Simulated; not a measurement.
# TiAl3: scans of the energy surface, part 2 of 3

The task, for TiAl3: freeze in mode 5 at growing amplitude and map the energy of atom 1 (Ti) over a plane.

DFT PBEsol, scalar-relativistic, plane waves, PAW.

### Step 10. x = 0.105 Å

Contents of input.yaml:

```yaml
crystal:
  lattice:
    - [-1.9077740735, 1.9077740735, 4.276996808]
    - [1.9077740735, -1.9077740735, 4.276996808]
    - [1.9077740735, 1.9077740735, -4.276996808]
  atoms:
    - { symbol: Ti, position: [-0.0140832273, -0.0140832273, -0.0281664546] }
    - { symbol: Al, position: [0.4860668418, 0.4860668418, -0.0278663164] }
    - { symbol: Al, position: [0.7694588586, 0.2694588586, 0.5389177173] }
    - { symbol: Al, position: [0.2694588586, 0.7694588586, 0.5389177173] }
basis:
  ecutwfc: 420
kpoints:
  mp_grid: { grid: [18, 18, 18] }
hamiltonian:
  xc: pbesol
scf:
  occupations: { method: gaussian, width: 0.15 }
output:
  forces: true
  stress: true
  eigenvalues: true
```

Launch:

```sh
> dft run input.yaml --threads 2 --pin off --max-ram 5120MiB --backend cpu --events-out ev --progress --plain --runs-dir out
```

The program printed (excerpt; [...] marks lines left out):

```text
Warning: RAYON_NUM_THREADS=2 ignored (pool sized by the plan → 2); use --threads N
[...]
Pseudopotentials: kind: paw
Pseudopotential: Ti, paw, valence charge 12, recommended cutoff 420 eV (normal), Ti.paw
Pseudopotential: Al, paw, valence charge 3, recommended cutoff 420 eV (normal), Al.paw
Functional definition: PBEsol
[...]
Crystal: 4 atoms, lattice volume = 62.266 Å³
[...]
  atom   4  Al    -0.37165956    -0.37165956     0.00000000
[...]
--- Stress (GPa, compression-positive) ---
        0.357213       0.003646       0.000000
        0.003646       0.357213       0.000000
        0.000000       0.000000       1.300816
  P = ⅓ Tr σ = 0.6717 GPa (6.717 kbar)
--- Band table (eV; the first three rows and the last of 865) ---
  k-point 0: bands = ["-46.4903", "-22.9209", "-22.9167", "-22.8420", "-0.4642", "6.7898", "7.0255", "8.2565", "8.4451", "8.4668", "10.5232", "11.4013", "11.4691", "11.8303", "12.0380"]
[...]
```

Wall time 1.7 min (2 threads of Intel Xeon at 2.50GHz (Skylake/Cascade Lake), shared host); peak memory 1.1 GiB.

### Step 11. Results of the scan

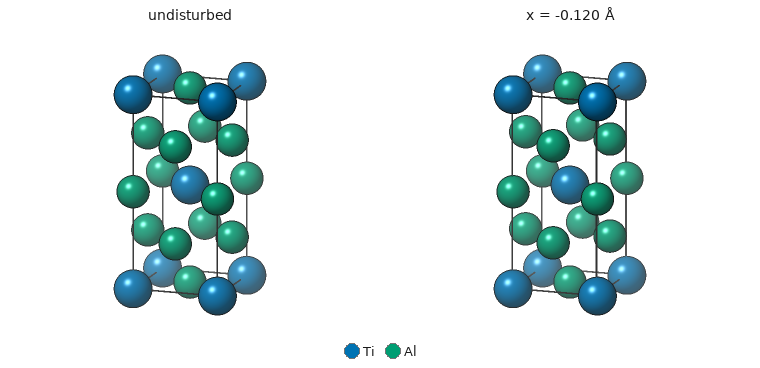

The undisturbed cell and the costliest point of the scan, at one scale, with neighbouring cells.

Collected from the runs (energy zero: the undisturbed cell):

```csv
x (Å),ΔE (meV/cell),force along the mode (eV/Å),pressure (GPa)
-0.120,125.2,2.051,0.9
-0.060,31.7,1.052,0.2
0.000,0.0,0.000,0.0
0.030,7.9,-0.529,0.1
0.090,70.9,-1.562,0.5
0.105,96.2,-1.809,0.7
```

Not run, since symmetry makes them alike: 0.120 repeats -0.120, -0.090 repeats 0.090, 0.060 repeats -0.060, -0.030 repeats 0.030. Energy, pressure and gap are the same there.

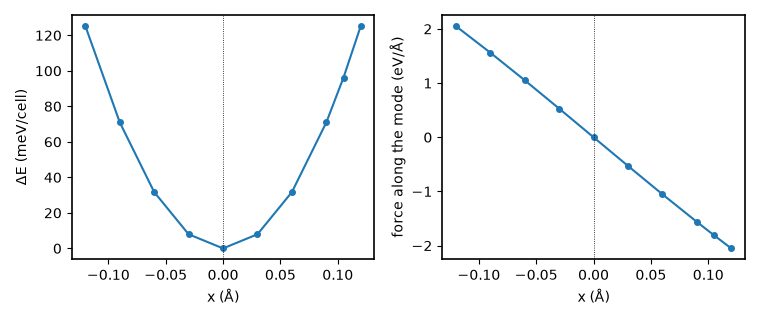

ΔE and force along the mode along the scan; points alike by symmetry are filled in.

### Step 12. Setting up one atom moved over a plane

Atom 1 (Ti) is moved by p along (1.000, 0.000, 0.000) and q along (0.000, 1.000, 0.000) (Å), all else fixed; its images in the other cells move with it. Points alike by symmetry are run once.

### Step 13. p = -0.300, q = -0.300

Contents of input.yaml:

```yaml
crystal:
  lattice:
    - [-1.9077740735, 1.9077740735, 4.276996808]
    - [1.9077740735, -1.9077740735, 4.276996808]
    - [1.9077740735, 1.9077740735, -4.276996808]
  atoms:
    - { symbol: Ti, position: [-0.0786256623, -0.0786256623, -0.1572513245] }
    - { symbol: Al, position: [0.5, 0.5, 0.0] }
    - { symbol: Al, position: [0.75, 0.25, 0.5] }
    - { symbol: Al, position: [0.25, 0.75, 0.5] }
basis:
  ecutwfc: 420
kpoints:
  mp_grid: { grid: [18, 18, 18] }
hamiltonian:
  xc: pbesol
scf:
  occupations: { method: gaussian, width: 0.15 }
output:
  forces: true
  stress: true
  eigenvalues: true
  write_density: true
  write_potential: true
  elf: true
  volumetric_format: npy
```

Launch:

```sh
> dft run input.yaml --threads 2 --pin off --max-ram 5120MiB --backend cpu --events-out ev --progress --plain --runs-dir out
```

The program printed (excerpt; [...] marks lines left out):

```text
Warning: RAYON_NUM_THREADS=2 ignored (pool sized by the plan → 2); use --threads N
[...]
Pseudopotentials: kind: paw
Pseudopotential: Ti, paw, valence charge 12, recommended cutoff 420 eV (normal), Ti.paw
Pseudopotential: Al, paw, valence charge 3, recommended cutoff 420 eV (normal), Al.paw
Functional definition: PBEsol
[...]
Crystal: 4 atoms, lattice volume = 62.266 Å³
[...]
  atom   4  Al    -0.53373823    -0.53373823     0.00000000
[...]
--- Stress (GPa, compression-positive) ---
        7.346015       6.702361       0.000000
        6.702361       7.346015       0.000000
        0.000000       0.000000       2.799565
  P = ⅓ Tr σ = 5.8305 GPa (58.305 kbar)
--- Band table (eV; the first three rows and the last of 865) ---
  k-point 0: bands = ["-46.3867", "-22.8789", "-22.8177", "-22.7600", "-0.4525", "6.7900", "6.9536", "8.1109", "8.4965", "8.5775", "10.1333", "11.4293", "11.5374", "11.5921", "12.1477"]
[...]
```

It took 95 s on 2 threads of Intel Xeon at 2.50GHz (Skylake/Cascade Lake), shared host; peak memory 1.1 GiB.

Axes a, b and c in the maps are those of this run's conventional cell (a, b, c = 5.396, 8.554, 5.396 Å).

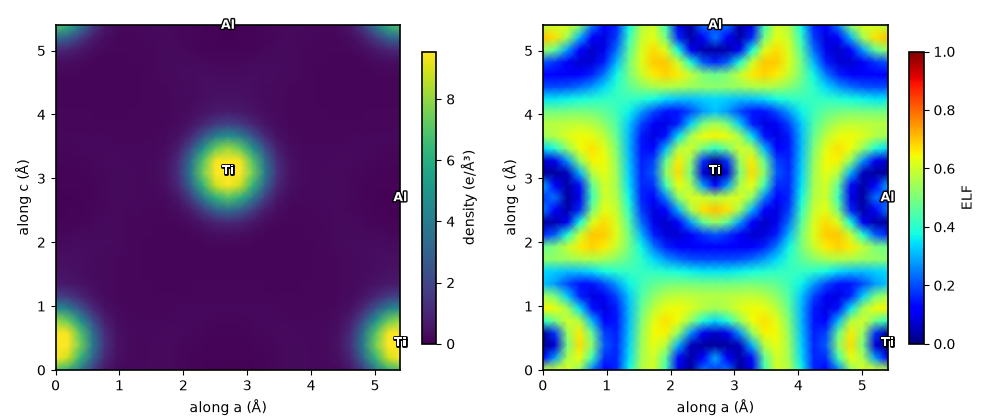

Density (left) and ELF (right) in a lattice plane of the grid's cell (edges 5.40 and 5.40 Å, at 0.000 of the third edge), which holds Ti and Al. Only atoms in the plane are labelled. Both are smooth fields of the valence electrons: close to the nuclei they are not physical.

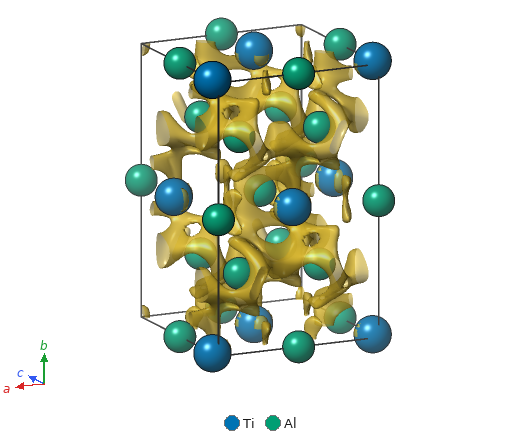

Surface of ELF = 0.66, drawn in one cell.

Outside the cores ELF peaks at 0.75 on the Al–Al line, 1.2 Å from Al; 0.72 beside Al, off the lines to its neighbours, 1.0 Å from Al.

### Step 14. Point p = -0.300, q = 0.000

Edit input.yaml of step 13 so:

```diff
@@ -6,3 +6,3 @@
   atoms:
-    - { symbol: Ti, position: [-0.0786256623, -0.0786256623, -0.1572513245] }
+    - { symbol: Ti, position: [0.0, -0.0786256623, -0.0786256623] }
     - { symbol: Al, position: [0.5, 0.5, 0.0] }
@@ -22,5 +22 @@
   eigenvalues: true
-  write_density: true
-  write_potential: true
-  elf: true
-  volumetric_format: npy
```

Launch:

```sh
> dft run input.yaml --threads 2 --pin off --max-ram 5120MiB --backend cpu --events-out ev --progress --plain --runs-dir out
```

The program printed (excerpt; [...] marks lines left out):

```text
[...]
SCF converged after 6 iterations
Free energy (F): -4048.705829 eV
[...]
E sigma→0 (E₀):  -4048.696341 eV
Entropy (-TS):   -0.018976 eV (-4.744 meV/atom)
Fermi energy:    9.664482 eV
[...]
--- Forces (eV/Å), atoms counted from 1 ---
  atom   1  Ti     3.09301757     0.00000000     0.00000000
  atom   2  Al    -1.93058693     0.00000000     0.00000000
  atom   3  Al    -0.58122761     0.00000000    -0.18171703
  atom   4  Al    -0.58122761     0.00000000     0.18171703
[...]
--- Stress (GPa, compression-positive) ---
        2.757118       0.000000       0.000000
        0.000000       4.262896       0.000000
        0.000000       0.000000       1.502905
  P = ⅓ Tr σ = 2.8410 GPa (28.410 kbar)
--- Band table (eV; the first three rows and the last of 865) ---
  k-point 0: bands = ["-46.4379", "-22.8810", "-22.8788", "-22.8028", "-0.4581", "6.7871", "6.9972", "8.1863", "8.4068", "8.5759", "10.2427", "11.5358", "11.5883", "11.7875", "11.9936"]
[...]
```

Wall time 70 s (2 threads of Intel Xeon at 2.50GHz (Skylake/Cascade Lake), shared host); peak memory 1.1 GiB.

### Step 15. Variant: ecutrho_ratio 12, mp_grid.shift [0.5, 0.5, 0.5], occupations.width 0.001

Edit input.yaml of step 14 so:

```diff
@@ -12,4 +12,5 @@
   ecutwfc: 420
+  ecutrho_ratio: 12
 kpoints:
-  mp_grid: { grid: [18, 18, 18] }
+  mp_grid: { grid: [18, 18, 18], shift: [0.5, 0.5, 0.5] }
 hamiltonian:
@@ -17,6 +18,6 @@
 scf:
-  occupations: { method: gaussian, width: 0.15 }
+  occupations: { method: gaussian, width: 0.001 }
 output:
   forces: true
+  eigenvalues: true
   stress: true
-  eigenvalues: true
```

Launch:

```sh
> dft run input.yaml --threads 2 --pin off --max-ram 5120MiB --backend cpu --events-out ev --progress --plain --runs-dir out
```

The program printed:

```text
Warning: RAYON_NUM_THREADS=2 ignored (pool sized by the plan → 2); use --threads N
Engine: dft, x86_64-unknown-linux-gnu
Pseudopotentials: kind: paw
Pseudopotential: Ti, paw, valence charge 12, recommended cutoff 420 eV (normal), Ti.paw
Pseudopotential: Al, paw, valence charge 3, recommended cutoff 420 eV (normal), Al.paw
Functional definition: PBEsol
  exchange = pbesol_x
  correlation = pbesol_c
Crystal: 4 atoms, lattice volume = 62.266 Å³
Basis set: ecut = 420 eV, 1203 PW (Γ), exchange–correlation on 120×120×120 points (8 copies of the dense FFT grid, shifted against one another)
Bands: 15, of which v1, the nominal top of the filled ones, is band 11 counted from 1 (10 counted from 0)
Symmetry: 4 space group operations
Space group: Imm2 (ITA 44), of the structure as read, at distance tolerance 4.0e-5 Å
k-points: 864 of 5832 (time reversal used)
Non-local potential: Ti, projectors of the file, l = 0: 3, l = 1: 2, l = 2: 3, l = 3: 1
Non-local potential: Al, projectors of the file, l = 0: 2, l = 1: 2, l = 2: 1
PAW form: soft (Blöchl's): semilocal exchange-correlation on the pseudo side does not see the compensation charge
PAW frozen core: Ti, regenerated for the run's functional, and the local potential with it (the file was generated under x = pbe(κ = 0.804, μ = 0.2195149727645171), c = pbe(β = 0.06672455060314922))
PAW frozen core: Al, regenerated for the run's functional, and the local potential with it (the file was generated under x = pbe(κ = 0.804, μ = 0.2195149727645171), c = pbe(β = 0.06672455060314922))
PAW one-centre angular grid: Ti, 590 points (default); XC on 64 Gauss nodes
PAW one-centre angular grid: Al, 110 points (default); XC on 64 Gauss nodes
Initial density: superposition of atomic densities (neutral atoms: chi_scale 0, normalization atom), corrected by the library's trained network
Initial wavefunctions: pseudopotential atomic-orbital guess
Functional: x = pbesol(κ = 0.804, μ = 0.12345679012345678), c = pbesol(β = 0.046)
SCF iter   1: F=—  HF=-4048.700965 eV  |F-HF|=—  |Δ(HF+E_count)|=         —  Δρ=5.88e-3  dr2=2.51e-2  ethr=1.77e-3  ⟨swp⟩=6.1  Hψ=80220  notcnv=0
preconditioner: auto → none  [insulator: Δε(μ)=0.001 eV  Ē_g=5.554 eV  σ=0.001 eV  W_gap=0.62  n_scr=10 (ndim 8)  ℏωp=17.0 eV  f_vac=0.000  D(μ)=1.88/eV (n_scr^D=14)  ε∞_Penn≈10.3]
SCF iter   2: F=—  HF=-4048.696570 eV  |F-HF|=—  |Δ(HF+E_count)|=   4.39e-3  Δρ=1.44e-3  dr2=8.48e-4  ethr=1.19e-4  ⟨swp⟩=2.0  Hψ=23341  notcnv=0  defer=465
SCF iter   3: F=—  HF=-4048.696512 eV  |F-HF|=—  |Δ(HF+E_count)|=   5.87e-5  Δρ=4.06e-4  dr2=4.38e-5  ethr=4.04e-6  ⟨swp⟩=2.3  Hψ=20275  notcnv=0  defer=468
SCF iter   4: F=—  HF=-4048.696521 eV  |F-HF|=—  |Δ(HF+E_count)|=   8.97e-6  Δρ=9.02e-5  dr2=4.85e-6  ethr=2.08e-7  ⟨swp⟩=2.6  Hψ=22228  notcnv=0  defer=468
iter 5 did not close the SCF: its close was put off for the readings that it lacked (scf_convergence_deferred on its scf_iter line)
SCF iter   5: F=-4048.696520 eV  HF=-4048.696520 eV  |F-HF|=1.38e-8  |Δ(HF+E_count)|=   9.69e-7  Δρ=9.76e-6  dr2=4.82e-8  ethr=2.31e-8  ⟨swp⟩=2.1  Hψ=23309  notcnv=0  defer=468
SCF iter   6: F=-4048.696520 eV  HF=-4048.696520 eV  |F-HF|=4.50e-9  |Δ(HF+E_count)|=  1.75e-10  Δρ=2.09e-6  dr2=5.84e-9  ethr=2.30e-10  ⟨swp⟩=3.6  Hψ=49712  notcnv=0
SCF 1 converged in 6 iterations: F = -4048.696520 eV  dr2 = 5.84e-9
SCF converged after 6 iterations
Free energy (F): -4048.696520 eV
Harris-Foulkes:  -4048.696520 eV  (|F-HF|=4.50e-9)
Internal energy: -4048.696518 eV  (E = F + TS)
E sigma→0 (E₀):  -4048.696519 eV
Entropy (-TS):   -0.000001 eV (-0.000 meV/atom)
Fermi energy:    9.664399 eV
--- Per-component energies (eV) ---
  E_band       = -149.034795
  E_kinetic    = 345.793305
  E_local      = -1196.372084  (includes V_loc(G=0)·N_el)
  E_nonlocal   = 42.527940
  E_hartree    = 526.898063
  E_xc         = -216.931831
  E_vxc        = -211.574892  (∫ρ·V_xc dr)
  E_paw        = -2388.178200  (= ΣΔE_a)
  E_vpaw       = -183.203446  (= ΣTr[D̂ρ^β])
  E_aug_tail   = -0.000004  (compensation charges beyond the density's cutoff)
  E_ewald      = -1162.630508
  E_core_change = 0.196801  (= ΣΔE_core)
  E_smearing   = -0.000001  (= −TS)
  E_closure    = -0.000000  (closes the sum)
  Σ components = -4048.696520   (vs F -4048.696520, Δ=0.00e0)
--- Forces (eV/Å), atoms counted from 1 ---
  atom   1  Ti     3.09520550     0.00000000     0.00000000
  atom   2  Al    -1.93491797     0.00000000     0.00000000
  atom   3  Al    -0.58013911     0.00000000    -0.18141425
  atom   4  Al    -0.58013911     0.00000000     0.18141425
  max |Σ_I F_I| component: 9.31e-6 eV/Å
--- Stress (GPa, compression-positive) ---
        2.704784       0.000000       0.000000
        0.000000       4.198553       0.000000
        0.000000       0.000000       1.563092
  P = ⅓ Tr σ = 2.8221 GPa (28.221 kbar)
--- Band table (eV; the first three rows and the last of 864) ---
  k-point 0: bands = ["-46.4412", "-22.8850", "-22.8823", "-22.8062", "-0.3868", "6.5705", "7.2239", "8.0923", "8.2624", "8.5278", "10.0637", "11.3353", "11.5622", "12.0058", "12.1509"]
  k-point 1: bands = ["-46.4409", "-22.8875", "-22.8846", "-22.8058", "-0.1932", "6.6119", "7.2192", "7.7239", "8.0009", "8.4785", "9.5393", "11.2853", "11.5260", "12.2125", "12.4922"]
  k-point 2: bands = ["-46.4405", "-22.8912", "-22.8880", "-22.8053", "0.1261", "6.5664", "7.1710", "7.3181", "7.7842", "8.4213", "8.8831", "11.3686", "11.5508", "12.2949", "12.7373"]
  k-point 863: bands = ["-46.4411", "-22.8843", "-22.8826", "-22.8096", "1.1833", "2.1250", "7.3468", "8.6547", "8.7077", "9.7993", "10.3032", "10.3423", "10.6548", "12.7505", "14.2180"]
```

It took 77 s on 2 threads of Intel Xeon at 2.50GHz (Skylake/Cascade Lake), shared host; peak memory 1.3 GiB.

| run | ending | energy change | pressure (GPa) | gap (eV) | force (eV/Å) | cycles | time |
| --- | --- | --- | --- | --- | --- | --- | --- |
| step 14 | converged | 0 | 2.8 | 0.00 | 3.09 | 6 | 70 s |
| variant | converged | 0.0 meV/atom (σ→0) | 2.8 | 0.00 | 3.10 | 6 | 77 s |

Changing the numerical grids, k-point mesh and smearing leaves the energy as it was (0.0 meV/atom).

(Continued in part 3 of 3.)
